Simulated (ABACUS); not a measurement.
**Band-structure run of LiF**

- system: LiF (Fm-3m, 2 atoms in the cell)
- method: Kohn-Sham DFT of a periodic cell, rPW86PBE, SPMS ONCV 1.0 PBE, no spin polarisation (ABACUS 3.10.1)

The structure derives from an entry of the Crystallography Open Database. It belongs to a series of runs on one base structure; here: bands on the converged density.

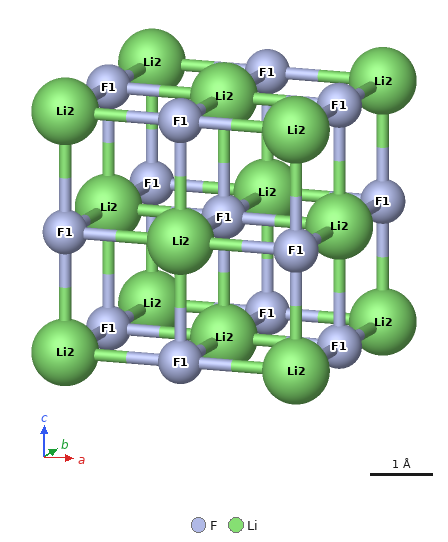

*The structure (ball-and-stick view of the cell 4 times as large as that of the calculation, set on its symmetry axes, seen slightly off an axis; atoms are numbered from 1 in the order of the input).*

Near neighbours in the crystal (not all of them lie inside the picture): F has 6 Li at 2.01 Å; Li has 6 F at 2.01 Å.

### Input file
```
INPUT_PARAMETERS
suffix              LiF
calculation         nscf
basis_type          pw
pseudo_dir          ./
symmetry            -1
dft_functional      GGA_X_RPW86+GGA_C_PBE
ecutwfc             84.0
pseudo_rcut         10
nspin               1
nbands              15
ks_solver           dav
smearing_method     fd
smearing_sigma      0.00367493
scf_thr             1e-08
scf_nmax            100
mixing_type         broyden
mixing_beta         0.7
init_chg            file
pw_diag_thr         1e-07
out_band            1
kpar                4
```

### File STRU
```
ATOMIC_SPECIES
F 18.9984 09_F_7_1.5_1.5_pbe_n_v1.0.upf
Li 6.9400 03_Li_3_1.6_1.6_pbe_v1.0.upf

LATTICE_CONSTANT
1.8897261246

LATTICE_VECTORS
0.0000000000 2.0140000000 2.0140000000
2.0140000000 0.0000000000 2.0140000000
2.0140000000 2.0140000000 0.0000000000

ATOMIC_POSITIONS
Direct

F
0.0
1
0.5000000000 0.5000000000 0.5000000000 1 1 1

Li
0.0
1
0.0000000000 0.0000000000 0.0000000000 1 1 1
```

### File KPT
```
K_POINTS
12
Line
0.00000000 0.00000000 0.00000000 10 // G
0.50000000 0.00000000 0.50000000 10 // X
0.50000000 0.25000000 0.75000000 10 // W
0.37500000 0.37500000 0.75000000 10 // K
0.00000000 0.00000000 0.00000000 10 // G
0.50000000 0.50000000 0.50000000 10 // L
0.62500000 0.25000000 0.62500000 10 // U
0.50000000 0.25000000 0.75000000 10 // W
0.50000000 0.50000000 0.50000000 10 // L
0.37500000 0.37500000 0.75000000 1 // K
0.62500000 0.25000000 0.62500000 10 // U
0.50000000 0.00000000 0.50000000 1 // X
```

Machine: 4 threads of Intel Xeon (Granite Rapids), 16 GiB of memory available, shared host.

Run as:
```bash
OMP_NUM_THREADS=1 mpirun -np 4 abacus > log
```

### What the program printed
```
ABACUS v3.10.1

               Atomic-orbital Based Ab-initio Computation at UStc

 ------------------------------------------------------------------------------------

 READING GENERAL INFORMATION
                           global_out_dir = OUT.LiF/
                           global_in_card = INPUT
                               pseudo_dir = ./
                              orbital_dir =
                                    DSIZE = 4
                                    GSIZE = 1

 READING UNITCELL INFORMATION
                                    ntype = 2
                  lattice constant (Bohr) = 1.88973
              lattice constant (Angstrom) = 1

 READING ATOM TYPE 1
                               atom label = F
                      L=0, number of zeta = 1
                      L=1, number of zeta = 1
                      L=2, number of zeta = 1
             number of atom for this type = 1

 READING ATOM TYPE 2
                               atom label = Li
                      L=0, number of zeta = 1
                      L=1, number of zeta = 1
                      L=2, number of zeta = 1
             number of atom for this type = 1

                        TOTAL ATOM NUMBER = 2
DIRECT COORDINATES
    atom                   x                   y                   z     mag                  vx                  vy                  vz
taud_F1            0.5000000000        0.5000000000        0.5000000000  0.0000        0.0000000000        0.0000000000        0.0000000000
taud_Li1            0.0000000000        0.0000000000        0.0000000000  0.0000        0.0000000000        0.0000000000        0.0000000000

                          Volume (Bohr^3) = 110.257
                             Volume (A^3) = 16.3383

 Lattice vectors: (Cartesian coordinate: in unit of a_0)
                   +0              +2.014              +2.014
               +2.014                  +0              +2.014
               +2.014              +2.014                  +0
 Reciprocal vectors: (Cartesian coordinate: in unit of 2 pi/a_0)
            -0.248262           +0.248262           +0.248262
            +0.248262           -0.248262           +0.248262
            +0.248262           +0.248262           -0.248262
 The esolver type has been set to : ksdft_pw

                PAO radial cut off (Bohr) = 10

 Read in pseudopotential file is 09_F_7_1.5_1.5_pbe_n_v1.0.upf
                     pseudopotential type = NC
          exchange-correlation functional = PBE
                 nonlocal core correction = 1
                        valence electrons = 7
                                     lmax = 2
                           number of zeta = 2
                     number of projectors = 5
                           L of projector = 0
                           L of projector = 0
                           L of projector = 1
                           L of projector = 1
                           L of projector = 2
 XC functional updated to : GGA_X_RPW86+GGA_C_PBE
          exchange-correlation functional = GGA_X_RPW86+GGA_C_PBE
                PAO radial cut off (Bohr) = 10

 Read in pseudopotential file is 03_Li_3_1.6_1.6_pbe_v1.0.upf
                     pseudopotential type = NC
          exchange-correlation functional = PBE
                 nonlocal core correction = 0
                        valence electrons = 3
                                     lmax = 1
                           number of zeta = 2
                     number of projectors = 4
                           L of projector = 0
                           L of projector = 0
                           L of projector = 1
                           L of projector = 1
 XC functional updated to : GGA_X_RPW86+GGA_C_PBE
          exchange-correlation functional = GGA_X_RPW86+GGA_C_PBE
     initial pseudo atomic orbital number = 6

 SETUP THE ELECTRONS NUMBER
             electron number of element F = 7
       total electron number of element F = 7
            electron number of element Li = 3
      total electron number of element Li = 3
            AUTOSET number of electrons:  = 10
                           occupied bands = 5
                                   NBANDS = 15
                                   NLOCAL = 18

%%%%%%%%%%%%%%%%%%%%%%%%%%%%%%%%%%%%%%%%%%%%%%%%%%%%%%%%%%%%%%%%%%%%%%%%%%%%%%%%%%%%%%%%%%%%%%%%%%%%%%%%%%
 Warning: the number of valence electrons in pseudopotential > 1 for Li: [He] 2s1
 Pseudopotentials with additional electrons can yield (more) accurate outcomes, but may be less efficient.
 If you're confident that your chosen pseudopotential is appropriate, you can safely ignore this warning.
%%%%%%%%%%%%%%%%%%%%%%%%%%%%%%%%%%%%%%%%%%%%%%%%%%%%%%%%%%%%%%%%%%%%%%%%%%%%%%%%%%%%%%%%%%%%%%%%%%%%%%%%%%

 SETUP THE PLANE WAVE BASIS
 energy cutoff for charge/potential (unit:Ry) = 336
            fft grid for charge/potential = [ 32, 32, 32 ]
                        fft grid division = [ 1, 1, 1 ]
        big fft grid for charge/potential = [ 32, 32, 32 ]
                                     nbxx = 32768
                                     nrxx = 32768

 SETUP PLANE WAVES FOR CHARGE/POTENTIAL
                    number of plane waves = 11575
                         number of sticks = 673

 PARALLEL PW FOR CHARGE/POTENTIAL
     PROC   COLUMNS(POT)             PW
        1            673          11575
 --------------- sum -------------------
        1            673          11575
                            number of |g| = 167
                                  max |g| = 30.324
                                  min |g| = 0

----------- Double Check Mixing Parameters Begin ------------
mixing_type: broyden
mixing_beta: 0.7
mixing_gg0: 1
mixing_gg0_min: 0.1
mixing_ndim: 8
----------- Double Check Mixing Parameters End ------------

 SETUP K-POINTS
                                    nspin = 1
                                   nkstot = 102
K-POINTS DIRECT COORDINATES
 KPOINTS    DIRECT_X    DIRECT_Y    DIRECT_Z  WEIGHT
       1  0.00000000  0.00000000  0.00000000  1.0000
       2  0.05000000  0.00000000  0.05000000  1.0000
       3  0.10000000  0.00000000  0.10000000  1.0000
       4  0.15000000  0.00000000  0.15000000  1.0000
       5  0.20000000  0.00000000  0.20000000  1.0000
       6  0.25000000  0.00000000  0.25000000  1.0000
       7  0.30000000  0.00000000  0.30000000  1.0000
       8  0.35000000  0.00000000  0.35000000  1.0000
       9  0.40000000  0.00000000  0.40000000  1.0000
      10  0.45000000  0.00000000  0.45000000  1.0000
      11  0.50000000  0.00000000  0.50000000  1.0000
      12  0.50000000  0.02500000  0.52500000  1.0000
      13  0.50000000  0.05000000  0.55000000  1.0000
      14  0.50000000  0.07500000  0.57500000  1.0000
      15  0.50000000  0.10000000  0.60000000  1.0000
      16  0.50000000  0.12500000  0.62500000  1.0000
      17  0.50000000  0.15000000  0.65000000  1.0000
      18  0.50000000  0.17500000  0.67500000  1.0000
      19  0.50000000  0.20000000  0.70000000  1.0000
      20  0.50000000  0.22500000  0.72500000  1.0000
      21  0.50000000  0.25000000  0.75000000  1.0000
      22  0.48750000  0.26250000  0.75000000  1.0000
      23  0.47500000  0.27500000  0.75000000  1.0000
      24  0.46250000  0.28750000  0.75000000  1.0000
      25  0.45000000  0.30000000  0.75000000  1.0000
      26  0.43750000  0.31250000  0.75000000  1.0000
      27  0.42500000  0.32500000  0.75000000  1.0000
      28  0.41250000  0.33750000  0.75000000  1.0000
      29  0.40000000  0.35000000  0.75000000  1.0000
      30  0.38750000  0.36250000  0.75000000  1.0000
[... 72 further k points ...]

           k-point number in this process = 26
       minimum distributed K point number = 25

[... K-POINTS CARTESIAN COORDINATES: 26 rows ...]

[... K-POINTS DIRECT COORDINATES: 26 rows ...]

 SETUP PLANE WAVES FOR WAVE FUNCTIONS
     energy cutoff for wavefunc (unit:Ry) = 84
              fft grid for wave functions = [ 32, 32, 32 ]
                    number of plane waves = 1917
                         number of sticks = 199

 PARALLEL PW FOR WAVE FUNCTIONS
     PROC   COLUMNS(POT)             PW
        1            199           1917
 --------------- sum -------------------
        1            199           1917

 SETUP NONLOCAL PSEUDOPOTENTIALS IN PLANE WAVE BASIS
 F non-local projectors:
 projector 1 L=0
 projector 2 L=0
 projector 3 L=1
 projector 4 L=1
 projector 5 L=2
 Li non-local projectors:
 projector 1 L=0
 projector 2 L=0
 projector 3 L=1
 projector 4 L=1
      TOTAL NUMBER OF NONLOCAL PROJECTORS = 21

 Init Non-Local PseudoPotential table :
 Init Non-Local-Pseudopotential done.

                                     npwx = 1459

 Make real space PAO into reciprocal space.
       max mesh points in Pseudopotential = 1001
     dq(describe PAO in reciprocal space) = 0.01
                                    max q = 1104

 number of pseudo atomic orbitals for F is 2

 number of pseudo atomic orbitals for Li is 2
WARNING: norm of atomic wavefunction # 2 of atomic type Li is 0.997717, renormalized

 -------------------------------------------
 NONSELF-CONSISTENT
 -------------------------------------------
                                 init_chg = file
 try to read charge from file
 Read in the charge density: OUT.LiF//LiF-CHARGE-DENSITY.restart

 PW ALGORITHM --------------- ION=   1  ELEC=   1--------------------------------
 k(1/102) Iter steps (avg)=9 threshold=1e-07
 k(2/102) Iter steps (avg)=10 threshold=1e-07
 k(3/102) Iter steps (avg)=10 threshold=1e-07
 k(4/102) Iter steps (avg)=10 threshold=1e-07
 k(5/102) Iter steps (avg)=12 threshold=1e-07
 k(6/102) Iter steps (avg)=11 threshold=1e-07
 k(7/102) Iter steps (avg)=15 threshold=1e-07
 k(8/102) Iter steps (avg)=22 threshold=1e-07
 k(9/102) Iter steps (avg)=18 threshold=1e-07
 k(10/102) Iter steps (avg)=19 threshold=1e-07
 k(11/102) Iter steps (avg)=19 threshold=1e-07
 k(12/102) Iter steps (avg)=18 threshold=1e-07
 k(13/102) Iter steps (avg)=17 threshold=1e-07
 k(14/102) Iter steps (avg)=18 threshold=1e-07
 k(15/102) Iter steps (avg)=18 threshold=1e-07
 k(16/102) Iter steps (avg)=19 threshold=1e-07
 k(17/102) Iter steps (avg)=20 threshold=1e-07
 k(18/102) Iter steps (avg)=18 threshold=1e-07
 k(19/102) Iter steps (avg)=18 threshold=1e-07
 k(20/102) Iter steps (avg)=18 threshold=1e-07
 k(21/102) Iter steps (avg)=18 threshold=1e-07
 k(22/102) Iter steps (avg)=17 threshold=1e-07
 k(23/102) Iter steps (avg)=18 threshold=1e-07
 k(24/102) Iter steps (avg)=17 threshold=1e-07
 k(25/102) Iter steps (avg)=18 threshold=1e-07
 k(26/102) Iter steps (avg)=17 threshold=1e-07
[... levels at 26 k points of this process ...]

 Density error is 0.00000000000
                          Error Threshold = 1.00000000000e-07
----------------------------------------------------------
     Energy           Rydberg                 eV
----------------------------------------------------------
 E_KohnSham     -63.9172094166       -869.6382483246
 E_KS(sigma->0) -63.9172094166       -869.6382483246
 E_Harris       -63.9172094166       -869.6382483246
 E_band         -8.8154047206        -119.9397343764
 E_one_elec     -24.7229449962       -336.3729232891
 E_Hartree      16.4164954521        223.3578793394
 E_xc           -14.6624832089       -199.4933184708
 E_Ewald        -40.9482766635       -557.1298859041
 E_entropy(-TS) -0.0000000000        -0.0000000000
 E_descf        0.0000000000         0.0000000000
 E_exx          0.0000000000         0.0000000000
 E_Fermi        0.1593811874         2.1684923025
----------------------------------------------------------

 charge density convergence is achieved
 final etot is -869.63824832 eV
 EFERMI = 2.1684923025 eV

 STATE ENERGY(eV) AND OCCUPATIONS    NSPIN == 1
 1/26 kpoint (Cartesian) = 0.0000 0.0000 0.0000 (1459 pws)
       1       -40.2573      0.0196078
       2       -19.0218      0.0196078
       3       0.822684      0.0196078
       4       0.822684      0.0196078
       5       0.822684      0.0196078
       6        9.95071    4.97614e-70
       7        24.7567        0.00000
       8        24.7567        0.00000
       9        24.7567        0.00000
      10        25.2003        0.00000
      11        25.2003        0.00000
      12        25.2003        0.00000
      13        28.4015        0.00000
      14        32.3088        0.00000
      15        32.3088        0.00000

 2/26 kpoint (Cartesian) = 0.0000 0.024826 0.0000 (1443 pws)
       1       -40.2555      0.0196078
       2       -19.0086      0.0196078
       3       0.757098      0.0196078
       4       0.797513      0.0196078
       5       0.797513      0.0196078
       6        10.0544    6.25169e-71
       7        23.8424        0.00000
       8        23.8424        0.00000
       9        24.3533        0.00000
      10        24.4448        0.00000
      11        26.3402        0.00000
      12        26.3402        0.00000
      13        29.3418        0.00000
      14        32.3970        0.00000
      15        32.7942        0.00000

 3/26 kpoint (Cartesian) = 0.0000 0.049652 0.0000 (1427 pws)
       1       -40.2501      0.0196078
       2       -18.9692      0.0196078
       3       0.564654      0.0196078
       4       0.724716      0.0196078
       5       0.724716      0.0196078
       6        10.3596    1.39633e-73
       7        22.9553        0.00000
       8        22.9553        0.00000
       9        23.1337        0.00000
      10        23.4233        0.00000
      11        27.8980        0.00000
      12        27.8980        0.00000
      13        31.2072        0.00000
      14        32.6613        0.00000
      15        33.8935        0.00000

 4/26 kpoint (Cartesian) = 0.0000 0.074479 0.0000 (1427 pws)
       1       -40.2418      0.0196078
       2       -18.9049      0.0196078
       3       0.258643      0.0196078
       4       0.612094      0.0196078
       5       0.612094      0.0196078
       6        10.8491    7.82254e-78
       7        21.8478        0.00000
       8        22.2683        0.00000
       9        22.2683        0.00000
      10        22.3665        0.00000
      11        29.6830        0.00000
      12        29.6830        0.00000
      13        33.0999        0.00000
      14        33.4169        0.00000
      15        34.9785        0.00000

 5/26 kpoint (Cartesian) = 0.0000 0.099305 0.0000 (1427 pws)
       1       -40.2316      0.0196078
       2       -18.8186      0.0196078
       3      -0.137778      0.0196078
       4       0.471523      0.0196078
       5       0.471523      0.0196078
       6        11.4957    1.89208e-83
       7        20.6967        0.00000
       8        21.3880        0.00000
       9        21.7665        0.00000
      10        21.7665        0.00000
      11        31.6804        0.00000
      12        31.6804        0.00000
      13        33.7095        0.00000
      14        35.5717        0.00000
      15        35.8612        0.00000

 6/26 kpoint (Cartesian) = 0.0000 0.12413 0.0000 (1427 pws)
       1       -40.2204      0.0196078
       2       -18.7156      0.0196078
       3      -0.591076      0.0196078
       4       0.317468      0.0196078
       5       0.317469      0.0196078
       6        12.2632        0.00000
       7        19.7090        0.00000
       8        20.5570        0.00000
       9        21.4252        0.00000
      10        21.4252        0.00000
      11        33.8735        0.00000
      12        33.8735        0.00000
      13        34.4838        0.00000
      14        35.5679        0.00000
      15        38.5113        0.00000

[... levels at 20 further k points ...]

 --------------------------------------------
 !FINAL_ETOT_IS -869.6382483246471 eV
 --------------------------------------------

 Output bands in file: OUT.LiF/BANDS_1.dat
```

### Standard output
```
ABACUS v3.10.1

               Atomic-orbital Based Ab-initio Computation at UStc

 dft_functional readin is: GGA_X_RPW86+GGA_C_PBE
 dft_functional in pseudopot file is: PBE
 Please make sure this is what you need
 dft_functional readin is: GGA_X_RPW86+GGA_C_PBE
 dft_functional in pseudopot file is: PBE
 Please make sure this is what you need

%%%%%%%%%%%%%%%%%%%%%%%%%%%%%%%%%%%%%%%%%%%%%%%%%%%%%%%%%%%%%%%%%%%%%%%%%%%%%%%%%%%%%%%%%%%%%%%%%%%%%%%%%
 Warning: the number of valence electrons in pseudopotential > 1 for Li: [He] 2s1
 Pseudopotentials with additional electrons can yield (more) accurate outcomes, but may be less efficient.
 If you're confident that your chosen pseudopotential is appropriate, you can safely ignore this warning.
%%%%%%%%%%%%%%%%%%%%%%%%%%%%%%%%%%%%%%%%%%%%%%%%%%%%%%%%%%%%%%%%%%%%%%%%%%%%%%%%%%%%%%%%%%%%%%%%%%%%%%%%%

 UNIFORM GRID DIM        : 32 * 32 * 32
 UNIFORM GRID DIM(BIG)   : 32 * 32 * 32
func,idGGA_X_RPW86 144
func,idGGA_C_PBE 130
 ---------------------------------------------------------
 ---------------------------------------------------------
 SPIN    KPOINTS         PROCESSORS  THREADS
 1       102             4           4
 ---------------------------------------------------------
 Use plane wave basis
 ---------------------------------------------------------
 ELEMENT NATOM       XC
 F       1
 Li      1
 ---------------------------------------------------------
 Initial plane wave basis and FFT box
 ---------------------------------------------------------
 -------------------------------------------
 NONSELF-CONSISTENT :
 -------------------------------------------
 START CHARGE      : file
 ITER       ETOT/eV          EDIFF/eV         DRHO     TIME/s
 DA1     -8.69638248e+02   0.00000000e+00   0.0000e+00   1.23
```

### Summary

| quantity | value |
| --- | --- |
| outcome | converged |
| space group (tolerance 0.01 Å) | Fm-3m (225) |
| electrons treated | 10 |
| Fermi energy of the self-consistent step | 2.048 eV |
| gap on the band path | 9.13 eV |
| wall time | 1.6 s (CPU time 5.9 s) |
| peak memory | 0.36 GiB |
